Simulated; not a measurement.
## Run report: C$_{4}$H$_{14}$GeN$_{2}$, single-point calculation

C$_{4}$H$_{14}$GeN$_{2}$, computed with RKS r2SCAN-D4/def2-TZVP.

The geometry comes from this level: r2SCAN-D4/def2-SVP.

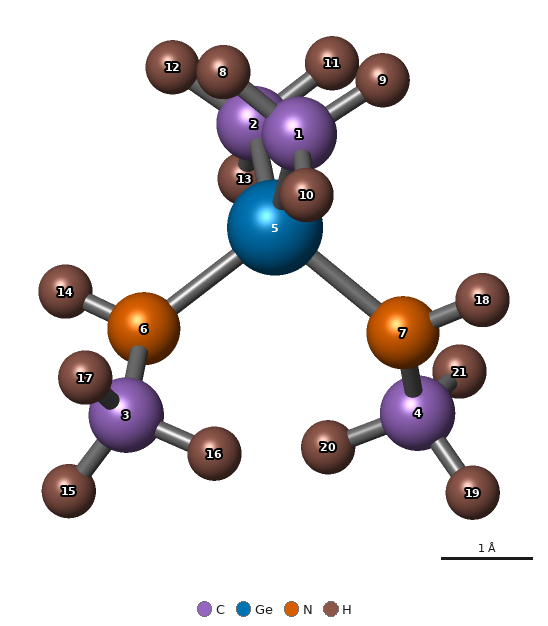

Fig. 1: The input geometry (ball-and-stick view, seen at a tilt; atoms are numbered from 1 in the order of the input). Sticks mark near contacts.

## Input file
```yaml
crystal:
  periodic: [false, false, false]
  atoms:
    - {symbol: C, position_ang: [0.489973, -0.054402, 2.268999]}
    - {symbol: C, position_ang: [2.281387, -0.045577, -0.433569]}
    - {symbol: C, position_ang: [-1.689877, 1.813337, -0.064886]}
    - {symbol: C, position_ang: [-0.810020, -1.722514, -1.589792]}
    - {symbol: Ge, position_ang: [0.475194, -0.017619, 0.314326]}
    - {symbol: N, position_ang: [-0.342063, 1.440517, -0.446332]}
    - {symbol: N, position_ang: [-0.614624, -1.407645, -0.188391]}
    - {symbol: H, position_ang: [1.070758, 0.790091, 2.670381]}
    - {symbol: H, position_ang: [0.943669, -0.987158, 2.640761]}
    - {symbol: H, position_ang: [-0.536839, 0.010824, 2.660262]}
    - {symbol: H, position_ang: [2.833616, -0.931865, -0.085552]}
    - {symbol: H, position_ang: [2.846631, 0.849580, -0.128137]}
    - {symbol: H, position_ang: [2.239612, -0.069981, -1.533272]}
    - {symbol: H, position_ang: [0.262894, 2.239999, -0.617406]}
    - {symbol: H, position_ang: [-2.180332, 2.408769, -0.856370]}
    - {symbol: H, position_ang: [-2.290220, 0.897913, 0.064679]}
    - {symbol: H, position_ang: [-1.765961, 2.394722, 0.879168]}
    - {symbol: H, position_ang: [-0.573236, -2.231557, 0.406510]}
    - {symbol: H, position_ang: [-1.757321, -2.268996, -1.749469]}
    - {symbol: H, position_ang: [-0.883532, -0.781898, -2.159897]}
    - {symbol: H, position_ang: [0.000270, -2.326538, -2.052024]}
basis:
  gaussian: {orbitals: def2-TZVP, initial_orbitals: start.molden}
hamiltonian: {xc: r2scan, dispersion: d4}
scf: {omitted_lower_state_checks: [starts]}
output: {orbitals: {seedname: orbitals}}
```

Machine: 4 threads of AMD EPYC, 23 GiB of memory available, shared host.

Launched with:
```bash
dft run in.yaml --threads 4 --pin off --events-out ev --progress --plain --max-ram 4787MiB
```

## Output
```
Functional definition: r2SCAN
  name "r2SCAN"
  cite "Furness, Kaplan, Ning, Perdew & Sun, J. Phys. Chem. Lett. 11, 8208 (2020) doi:10.1021/acs.jpclett.0c02405"
  cite "Furness, Kaplan, Ning, Perdew & Sun, J. Phys. Chem. Lett. 11, 9248 (2020) doi:10.1021/acs.jpclett.0c03077"
  parent r2scan
  parameter k0 = 0.174
  parameter k1 = 0.065
  parameter a1 = 4.9479
  exchange = r2scan_x(k0 = k0, k1 = k1, a1 = a1)
  correlation = r2scan_c
these checks for a lower state are left out or cut short: starts
2004 factors; their error is unknown
mean field evaluation 1: about -63873.7245 eV, gradient 7.6e0 eV
mean field evaluation 2: about -63873.7840 eV, gradient 6.7e-2 eV
mean field evaluation 4: about -63873.7380 eV, gradient 4.3e-4 eV
mean field -63873.73803601 eV, -2347.3165776486 hartree, gradient 1.7e-5 eV, S^2 0.000000; 0 other end points of the search recorded, 0 dependent functions left out
reference -63873.73805246 eV, -2347.3165782531 hartree; 42, 42 occupied and 276, 276 virtual orbitals, 2004 factors
Total energy: -63873.87699388 eV, -2347.3216842561 hartree
Checks for a lower state left out: starts
```

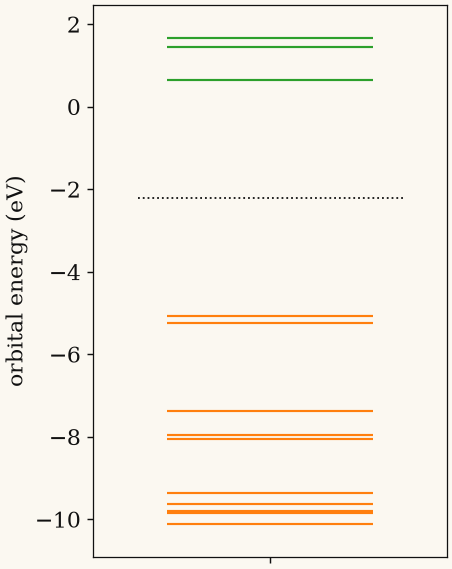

Fig. 2: Orbital energies near the frontier; the dotted line parts filled from empty levels, and levels within 0.02 eV of each other stand side by side. Highest filled −5.06 eV, lowest empty 0.64 eV, 5.70 eV apart.

## Summary

| quantity | value |
| --- | --- |
| outcome | converged |
| total energy | −63873.8770 eV |
| mean-field energy | −63873.7381 eV |
| dispersion energy | −0.1389 eV |
| SCF solution under orbital rotations | stable |
| HOMO | −5.06 eV |
| LUMO | 0.64 eV |
| wall time | 7 s (CPU time 24 s) |
| peak memory | 0.62 GiB |
